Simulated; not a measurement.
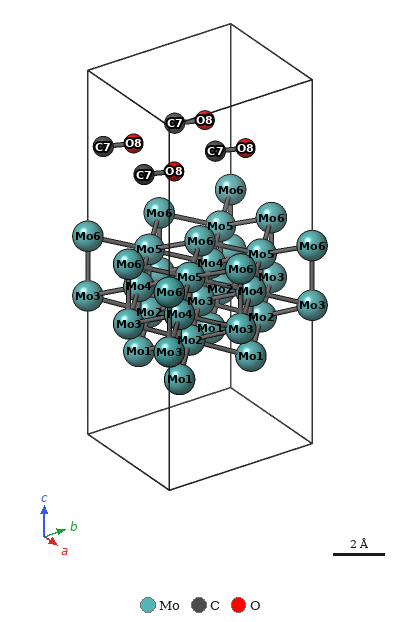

The structure (ball-and-stick view of the 2 × 2 repeat of the cell, with the vacuum cut short, seen slightly off an axis; atoms are numbered from 1 in the order of the input). An atom can appear more than once, as a periodic image.

Mo6CO: single-point calculation

The run: single-point calculation of Mo6CO (slab, 8 atoms in the cell). Method and program: DFT PBE, scalar-relativistic, plane waves, PAW, PAW set soft_1, no spin polarisation.

The structure derives from an entry of the Crystallography Open Database. Figures and captions count atoms from 1; the log counts them from 0 in places.

The input:
```yaml
crystal:
  lattice:
    - [4.4695765303, 0.0, 0.0]
    - [-2.2347882651, 3.8707668194, 0.0]
    - [0.0, 0.0, 22.2595667187]
  atoms:
    - { symbol: Mo, position: [0.6666666667, 0.3333333333, 0.1796980171] }
    - { symbol: Mo, position: [0.3333333333, 0.6666666667, 0.2206848206] }
    - { symbol: Mo, position: [0.0, 0.0, 0.2616716242] }
    - { symbol: Mo, position: [0.6666666667, 0.3333333333, 0.2990464566] }
    - { symbol: Mo, position: [0.3333333333, 0.6666666667, 0.3355219823] }
    - { symbol: Mo, position: [0.0, 0.0, 0.3710569403] }
    - { symbol: C, position: [0.0841248823, 0.1682497647, 0.5327851556] }
    - { symbol: O, position: [0.249208451, 0.498416902, 0.5327851556] }
basis:
  ecutwfc: 420
kpoints:
  mp_grid: { grid: [6, 6, 1] }
hamiltonian:
  xc: pbe
  pseudopotentials: { kind: paw, paw: { folder: soft_1 } }
scf:
  occupations: { method: gaussian, width: 0.1 }
output:
  forces: true
  eigenvalues: true
  write_density: true
  write_potential: true
  elf: true
  volumetric_format: npy
efield:
  axis: 3
  dipole_correction: true
  ramp_width: 0.04
```

Machine: 2 threads of Arm Neoverse V2, 24 GiB of memory available, shared host.

Command:
```bash
dft run input.yaml --threads 2 --pin off --max-ram 6144MiB --backend cpu --events-out ev --progress --plain --runs-dir out
```

What the program printed:
```
Engine: dft, aarch64-unknown-linux-gnu
Pseudopotentials: kind: paw
Pseudopotential: Mo, paw, valence charge 14, recommended cutoff 420 eV (normal), [file]
Pseudopotential: C, paw, valence charge 4, recommended cutoff 420 eV (normal), [file]
Pseudopotential: O, paw, valence charge 6, recommended cutoff 420 eV (normal), [file]
Functional definition: PBE
  parameter kappa = 0.804
  parameter beta = 0.06672455060314922
  exchange = pbe_x(kappa = kappa, mu = beta*pi^2/3)
  correlation = pbe_c(beta = beta)
Crystal: 8 atoms, lattice volume = 385.106 Å³
Basis set: ecut = 420 eV, 7521 PW (Γ), exchange–correlation on 60×60×300 points (8 copies of the dense FFT grid, shifted against one another)
Bands: 57, of which v1, the nominal top of the filled ones, is band 47 counted from 1 (46 counted from 0)
Symmetry: 2 space group operations
Space group: Cm (ITA 8), of the structure as read, at distance tolerance 7.3e-5 Å
k-points: 13 of 36 (time reversal used)
Non-local potential: Mo, projectors of the file, l = 0: 3, l = 1: 2, l = 2: 2, l = 3: 1
Non-local potential: C, projectors of the file, l = 0: 2, l = 1: 2, l = 2: 1
Non-local potential: O, projectors of the file, l = 0: 2, l = 1: 2, l = 2: 1
PAW form: soft (Blöchl's): semilocal exchange-correlation on the pseudo side does not see the compensation charge
PAW one-centre angular grid: Mo, 590 points (default); XC on 64 Gauss nodes
PAW one-centre angular grid: C, 110 points (default); XC on 64 Gauss nodes
PAW one-centre angular grid: O, 110 points (default); XC on 64 Gauss nodes
Initial wavefunctions: pseudopotential atomic-orbital guess
Functional: x = pbe(κ = 0.804, μ = 0.2195149727645171), c = pbe(β = 0.06672455060314922)
SCF iter   1: F=—  HF=-30551.681832 eV  |F-HF|=—  |Δ(HF+E_count)|=         —  Δρ=6.03e-2  dr2=4.12e1  ethr=3.10e-3  p=-0.000 e·Å  D=-1.46e-8 V/Å  ΔV_dip=0.00 eV  dr2_dipole=4.83e-1  V_vac-E_F(+/−)=5.84/5.84 eV  ⟨swp⟩=8.6  Hψ=3264  notcnv=0
efield: sawtooth ramp at fractional position 0.8362 (placed from the atoms, in the widest stretch of the axis that holds none; the zero of the levels goes with the place), width 0.0400; the density the first Hamiltonian is built on has a dipole p = -0.000 e·Å; the dipole correction subtracts the counter field D = -1.46e-8 V/Å, which shifts the + side's vacuum level by +0.00 eV against the − side's; the planar-averaged density in the ramp window peaks in size at 1.5e-6 e/Å³
preconditioner: auto → LDOS  [metal: Δε(μ)=0.061 eV  Ē_g=4.886 eV  σ=0.100 eV  W_gap=0.33  n_scr=80 (ndim 8)  ℏωp=12.6 eV  f_vac=0.549  D(μ)=4.65/eV (n_scr^D=10)  β→1.0]
SCF iter   2: F=—  HF=-30557.002821 eV  |F-HF|=—  |Δ(HF+E_count)|=    5.32e0  Δρ=1.02e-1  dr2=1.19e2  ethr=3.10e-3  p=-0.087 e·Å  D=-4.09e-2 V/Å  ΔV_dip=0.91 eV  dr2_dipole=2.42e0  V_vac-E_F(+/−)=3.02/2.10 eV  ⟨swp⟩=4.8  Hψ=2288  notcnv=0  defer=31  recentre
SCF iter   3: F=—  HF=-30546.476597 eV  |F-HF|=—  |Δ(HF+E_count)|=    1.05e1  Δρ=3.41e-2  dr2=9.28e0  ethr=3.10e-3  p=-0.033 e·Å  D=-1.54e-2 V/Å  ΔV_dip=0.34 eV  dr2_dipole=6.46e-2  V_vac-E_F(+/−)=5.14/4.80 eV  ⟨swp⟩=4.2  Hψ=2261  notcnv=0  defer=33
SCF iter   4: F=—  HF=-30545.245607 eV  |F-HF|=—  |Δ(HF+E_count)|=    1.23e0  Δρ=7.83e-3  dr2=4.46e-1  ethr=3.10e-3  p=-0.028 e·Å  D=-1.32e-2 V/Å  ΔV_dip=0.29 eV  dr2_dipole=1.64e-3  V_vac-E_F(+/−)=4.43/4.14 eV  ⟨swp⟩=3.2  Hψ=1294  notcnv=0  defer=28
SCF iter   5: F=—  HF=-30545.216231 eV  |F-HF|=—  |Δ(HF+E_count)|=   2.94e-2  Δρ=2.84e-3  dr2=6.38e-2  ethr=4.74e-4  p=-0.051 e·Å  D=-2.38e-2 V/Å  ΔV_dip=0.53 eV  dr2_dipole=8.19e-3  V_vac-E_F(+/−)=4.40/3.87 eV  ⟨swp⟩=2.5  Hψ=1137  notcnv=0  defer=28
SCF iter   6: F=—  HF=-30545.218117 eV  |F-HF|=—  |Δ(HF+E_count)|=   1.89e-3  Δρ=1.07e-3  dr2=1.16e-2  ethr=6.78e-5  p=-0.051 e·Å  D=-2.40e-2 V/Å  ΔV_dip=0.53 eV  dr2_dipole=1.13e-3  V_vac-E_F(+/−)=4.29/3.76 eV  ⟨swp⟩=2.6  Hψ=1155  notcnv=0  defer=26
SCF iter   7: F=—  HF=-30545.218290 eV  |F-HF|=—  |Δ(HF+E_count)|=   1.74e-4  Δρ=3.65e-4  dr2=1.87e-3  ethr=1.23e-5  p=-0.052 e·Å  D=-2.44e-2 V/Å  ΔV_dip=0.54 eV  dr2_dipole=1.45e-5  V_vac-E_F(+/−)=4.24/3.70 eV  ⟨swp⟩=2.0  Hψ=947  notcnv=0  defer=26
SCF iter   8: F=—  HF=-30545.218379 eV  |F-HF|=—  |Δ(HF+E_count)|=   8.87e-5  Δρ=1.43e-4  dr2=3.21e-4  ethr=1.99e-6  p=-0.054 e·Å  D=-2.54e-2 V/Å  ΔV_dip=0.57 eV  dr2_dipole=1.30e-5  V_vac-E_F(+/−)=4.22/3.65 eV  ⟨swp⟩=2.2  Hψ=940  notcnv=0  defer=26
SCF iter   9: F=—  HF=-30545.218393 eV  |F-HF|=—  |Δ(HF+E_count)|=   1.40e-5  Δρ=4.58e-5  dr2=2.28e-5  ethr=3.41e-7  p=-0.055 e·Å  D=-2.60e-2 V/Å  ΔV_dip=0.58 eV  dr2_dipole=1.77e-6  V_vac-E_F(+/−)=4.21/3.63 eV  ⟨swp⟩=2.1  Hψ=986  notcnv=0  defer=26
SCF iter  10: F=—  HF=-30545.218777 eV  |F-HF|=—  |Δ(HF+E_count)|=   3.84e-4  Δρ=1.88e-5  dr2=3.82e-6  ethr=2.43e-8  p=-0.056 e·Å  D=-2.64e-2 V/Å  ΔV_dip=0.59 eV  dr2_dipole=1.14e-6  V_vac-E_F(+/−)=4.21/3.63 eV  ⟨swp⟩=2.1  Hψ=1034  notcnv=0  defer=26
SCF iter  11: F=—  HF=-30545.218778 eV  |F-HF|=—  |Δ(HF+E_count)|=   1.34e-6  Δρ=8.74e-6  dr2=7.58e-7  ethr=4.06e-9  p=-0.057 e·Å  D=-2.66e-2 V/Å  ΔV_dip=0.59 eV  dr2_dipole=6.41e-9  V_vac-E_F(+/−)=4.21/3.62 eV  ⟨swp⟩=3.1  Hψ=1309  notcnv=0  defer=26
SCF iter  12: F=-30545.218778 eV  HF=-30545.218778 eV  |F-HF|=4.26e-8  |Δ(HF+E_count)|=   1.90e-7  Δρ=2.97e-6  dr2=7.68e-8  ethr=1.06e-10  p=-0.057 e·Å  D=-2.67e-2 V/Å  ΔV_dip=0.59 eV  dr2_dipole=3.40e-9  V_vac-E_F(+/−)=4.21/3.62 eV  ⟨swp⟩=20.5  Hψ=6901  notcnv=0
SCF 1 converged in 12 iterations: F = -30545.218778 eV  dr2 = 7.68e-8
  greatest PAW one-centre occupation: 0.999 electrons in one spin orbital (limit 2), on the Mo atom at site 4 (counted from 0), in its partial waves of l = 0
```

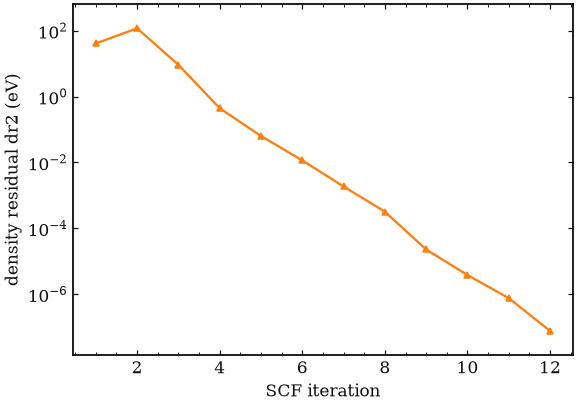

Convergence of the self-consistent field: density residual dr2 against the SCF iteration. The residual comes down, with one marked jump up, by a factor of about 3, at step 2.

```
WARN: The output density's exchange-correlation potential varies sharply where the density is thin. Do not read a vacuum level from v_tot or v_xc, or from such a field of the output density. On a cell that repeats whose density bears no net charge and no dipole along the vacuum's axis use v_es (v_loc + v_h of the components); under efield.dipole_correction with no amplitude use v_es + v_field, which holds any external_charges[].barrier, or the levels of the report's work_function block, which leave it out; under a non-zero efield.amplitude the vacuum is tilted and has no level; on a cell that repeats and bears such a dipole with no correction it is tilted too, and efield.dipole_correction with no amplitude gives each side of its ramp a level where efield: is served; in a cell that repeats whose density bears a net charge (total_charge, or a fill off its count) it is curved and has none; of a slab under crystal.periodic whose density bears no net charge use v_es, which has a level on each side, short of where the two are joined; of another it falls or rises all the way out and has none; of a slab beside external_charges read slab_vacuum_level instead, which it has where they leave it neutral. The grid or the basis barely resolves most such structure, and the values can differ between equally converged runs; as a rule a tighter scf.convergence.dr2_threshold does not remove it. Where the density itself ripples (under the LDA too) a higher basis.ecutwfc lessens it. The files hold the spikes' plane waves up to the density's cutoff. Files: v_tot_of_output_density and the like, and their columns of v_z.tsv (output.write_potential); v_xc_of_output_density and the like, and their columns of v_comp_z.tsv (output.write_potential_components). Measured: with its Gaussian average of σ = 0.25 Å subtracted twice, the exchange-correlation potential is over 0.1 eV at 103 of the grid points where the equally averaged density (valence and model cores) is under 1e-3 e/Å³, and 0.422 eV at the most among them, at an averaged density of 8.7e-4 e/Å³. The input density's (outcome.potential() and, of a run that writes arrays, v_tot and v_xc) is over 0.1 eV, so measured, at 216 points of its own thin density, 0.422 eV at the most. See output.write_potential in the manual, Limitations
SCF converged after 12 iterations
Free energy (F): -30545.218778 eV
Harris-Foulkes:  -30545.218778 eV  (|F-HF|=4.26e-8)
Internal energy: -30545.166081 eV  (E = F + TS)
E sigma→0 (E₀):  -30545.192430 eV
Entropy (-TS):   -0.052697 eV (-6.587 meV/atom)
Fermi energy:    2.701596 eV
Dipole field:    D = -0.026749 V/Å  (p = -0.056927 e·Å, saw-weighted, corrected)
Work function:   Φ+ = 4.2145 eV   Φ− = 3.6191 eV
Levels:          The Fermi level and band energies are counted from a zero that moves with the ramp; work functions are not
--- Per-component energies (eV) ---
  E_band       = -1923.704416
  E_kinetic    = 2761.700838
  E_local      = -84262.675999  (includes V_loc(G=0)·N_el)
  E_nonlocal   = 976.489358
  E_hartree    = 40531.074437
  E_xc         = -1161.652536
  E_vxc        = -1447.821799  (∫ρ·V_xc dr)
  E_paw        = -19533.821371  (= ΣΔE_a)
  E_vpaw       = -1010.699052  (= ΣTr[D̂ρ^β])
  E_aug_tail   = 0.001052  (compensation charges beyond the density's cutoff)
  E_efield     = 0.000761  (sawtooth field / dipole correction)
  E_vefield    = -2.863215  (∫n·V_field dr)
  E_ewald      = 30143.717379
  E_smearing   = -0.052697  (= −TS)
  E_closure    = 0.000000  (closes the sum)
  Σ components = -30545.218778   (vs F -30545.218778, Δ=0.00e0)
--- Forces (eV/Å), atoms counted from 1 ---
  atom   1  Mo    -0.00000000    -0.00511337     1.47463138
  atom   2  Mo    -0.00000000    -0.00050751    -0.19984782
  atom   3  Mo    -0.00000000    -0.00311109    -1.38337385
  atom   4  Mo     0.00000000     0.01086226    -0.11712661
  atom   5  Mo     0.00000000     0.00523926     0.03261189
  atom   6  Mo     0.00000000     0.00111171     0.26819984
  atom   7  C      0.00000000     9.67420911    -0.15894904
  atom   8  O     -0.00000000    -9.68268234     0.08368733
  max |Σ_I F_I| component: 1.67e-4 eV/Å
--- Band table (eV; the first three rows and the last of 13) ---
  k-point 0: bands = ["-58.4607", "-58.2307", "-58.1815", "-58.1495", "-58.0049", "-57.9401", "-32.9331", "-32.7878", "-32.7875", "-32.7500", "-32.6721", "-32.6718", "-32.5660", "-32.4102", "-32.4100", "-32.1021", "-32.1014", "-32.0108", "-31.9208", "-31.8041", "-31.8040", "-31.7223", "-31.7216", "-31.7161", "-20.2725", "-7.0542", "-3.7496", "-3.5051", "-3.3476", "-2.6709", "-1.9881", "-1.9881", "-0.9781", "-0.2516", "-0.2510", "0.0734", "0.0738", "0.0740", "0.2164", "0.7712", "0.7723", "0.9950", "1.4637", "1.4643", "1.4823", "1.4829", "1.7233", "2.6670", "3.6280", "3.7000", "3.8476", "3.8554", "3.9651", "3.9822", "4.4257", "4.4298", "4.5140"]
  k-point 1: bands = ["-58.4395", "-58.2312", "-58.1886", "-58.1483", "-58.0103", "-57.9505", "-32.9754", "-32.9185", "-32.8584", "-32.7658", "-32.6001", "-32.5741", "-32.5123", "-32.3898", "-32.3411", "-32.0860", "-32.0809", "-32.0122", "-31.9228", "-31.8528", "-31.8046", "-31.7709", "-31.7196", "-31.7007", "-20.2692", "-7.1408", "-3.7210", "-3.5422", "-3.0075", "-2.5007", "-1.8054", "-1.7743", "-1.1443", "-0.5961", "-0.3694", "-0.2878", "-0.0529", "0.1873", "0.3214", "0.7935", "0.9071", "1.1309", "1.3568", "1.6452", "1.8039", "1.8774", "2.0818", "2.8019", "3.4748", "3.5000", "3.7089", "3.7880", "3.9719", "4.0319", "4.3043", "4.3217", "4.6011"]
  k-point 2: bands = ["-58.3840", "-58.2510", "-58.2025", "-58.1370", "-58.0229", "-57.9733", "-33.0599", "-33.0459", "-32.8721", "-32.7313", "-32.6307", "-32.5598", "-32.3357", "-32.2941", "-32.2117", "-32.1957", "-32.0601", "-32.0347", "-31.9601", "-31.8706", "-31.8098", "-31.7951", "-31.7144", "-31.6918", "-20.2627", "-7.2999", "-3.6713", "-3.6141", "-2.2382", "-2.1623", "-1.6612", "-1.3507", "-1.1805", "-0.7797", "-0.4089", "-0.3737", "0.0874", "0.2072", "0.3482", "0.6552", "0.6575", "0.9678", "1.3536", "1.5247", "2.3139", "2.3942", "2.5808", "2.6985", "3.0643", "3.4016", "3.7356", "3.8077", "3.9859", "4.0802", "4.1128", "4.4579", "4.5964"]
  k-point 12: bands = ["-58.3402", "-58.2716", "-58.2173", "-58.1257", "-58.0314", "-57.9856", "-33.0947", "-33.0379", "-32.8761", "-32.7598", "-32.6535", "-32.4842", "-32.4003", "-32.2789", "-32.1939", "-32.1542", "-32.1118", "-32.0039", "-31.9241", "-31.8802", "-31.8037", "-31.7920", "-31.7376", "-31.6805", "-20.2626", "-7.2010", "-3.7349", "-3.6736", "-2.2462", "-1.8619", "-1.6132", "-1.3192", "-0.9654", "-0.8324", "-0.6690", "-0.1115", "0.0192", "0.3411", "0.4694", "0.6824", "0.9498", "1.0242", "1.2263", "1.5264", "2.1657", "2.4215", "2.5581", "2.7837", "3.0050", "3.2960", "3.4977", "3.6019", "3.7811", "3.9938", "4.0470", "4.1844", "4.3600"]
```

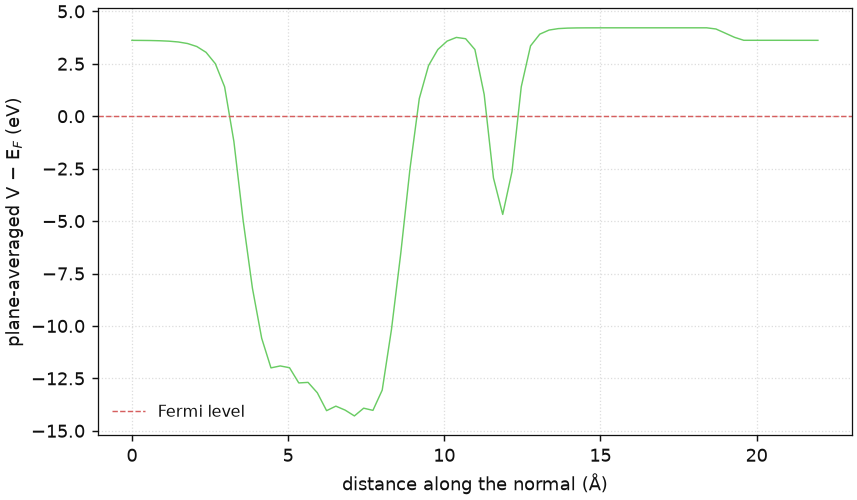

Plane average of the electrostatic potential energy of an electron across the cell, from the Fermi level. The vacuum level lies 4.21 eV above the Fermi level on the upper side and 3.62 eV on the lower.

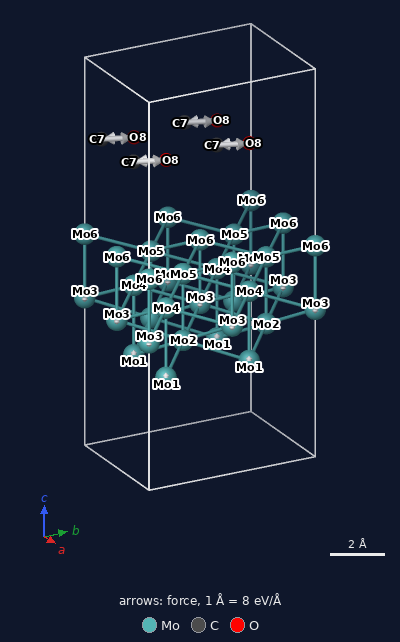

Forces on the atoms as white arrows (ball-and-stick view of the 2 × 2 repeat of the cell, with the vacuum cut short, seen slightly off an axis; atoms are numbered from 1 in the order of the input); the smallest are left out. The largest act on O8 (9.68 eV/Å); C7 (9.68 eV/Å). The geometry is not a stationary point of this energy.

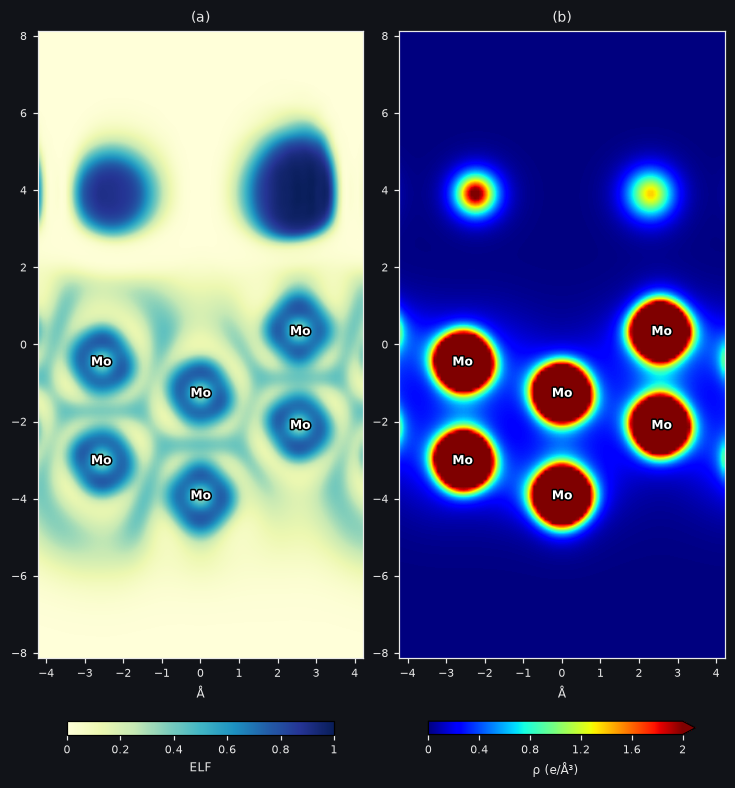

(a) electron localisation function; (b) valence pseudo-density on the (110) plane of the calculation cell, a cut from vacuum to vacuum. The section cuts through Mo sites. Mo–Mo (2.43 Å): ρ is about 0.7 e/Å³ halfway; the ELF is about 0.40 at the midpoint; no shared electron pair. Mo–Mo (2.56 Å): ρ at the midpoint is about 0.54 e/Å³; the ELF is about 0.40 at the midpoint (no shared electron pair). Mo–Mo (2.66 Å): ρ is about 0.48 e/Å³ halfway; the ELF is about 0.40 at the midpoint (no shared electron pair). Mo–Mo (2.71 Å): the density is about 0.39 e/Å³ at the midpoint; the ELF is about 0.30 at the midpoint (no shared electron pair). The density dies away to nearly zero in the vacuum. The strong features right at Mo lie inside the PAW spheres (semicore, d or f shells) and say nothing about bonding. In a PAW calculation such maps are meaningful between the atoms, not at the nuclei.

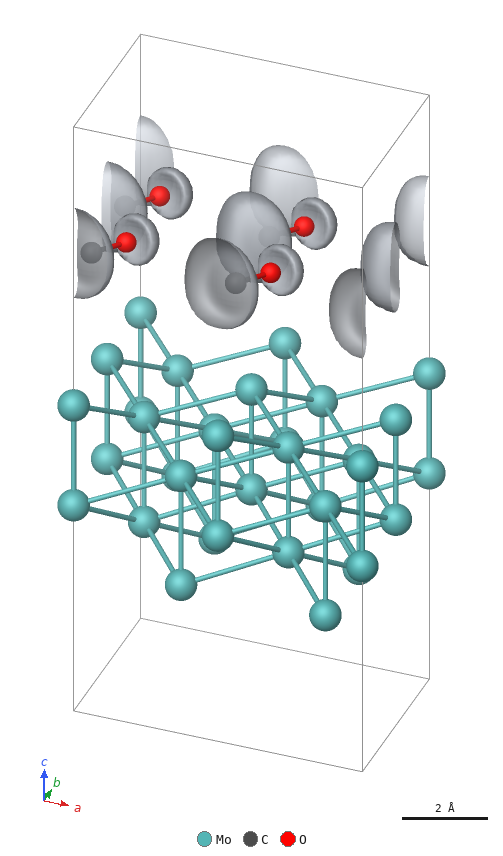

Isosurface of the electron localisation function at 0.85 (grey), seen slightly off an axis. Only the valence region is drawn (cores and ρ < 0.01 e/Å³ removed). Sticks mark near contacts. Mo–Mo (2.43 Å): the ELF is about 0.40 at the midpoint (no shared electron pair).

Key numbers:

| quantity | value |
| --- | --- |
| outcome | converged |
| electrons treated | 94 |
| free energy | −30545.2188 eV |
| work function, top face | 4.21 eV |
| work function, bottom face | 3.62 eV |
| Fermi energy | 2.702 eV |
| gap on the k-point mesh | none (metallic) |
| work function (upper face) | 4.21 eV |
| largest force (length of the vector) | 9.683 eV/Å |
| wall time | 21 s (CPU time 42 s) |
| peak memory | 0.67 GiB |

Notes:

Warnings of the run: the exchange-correlation potential is rough where the density is thin.
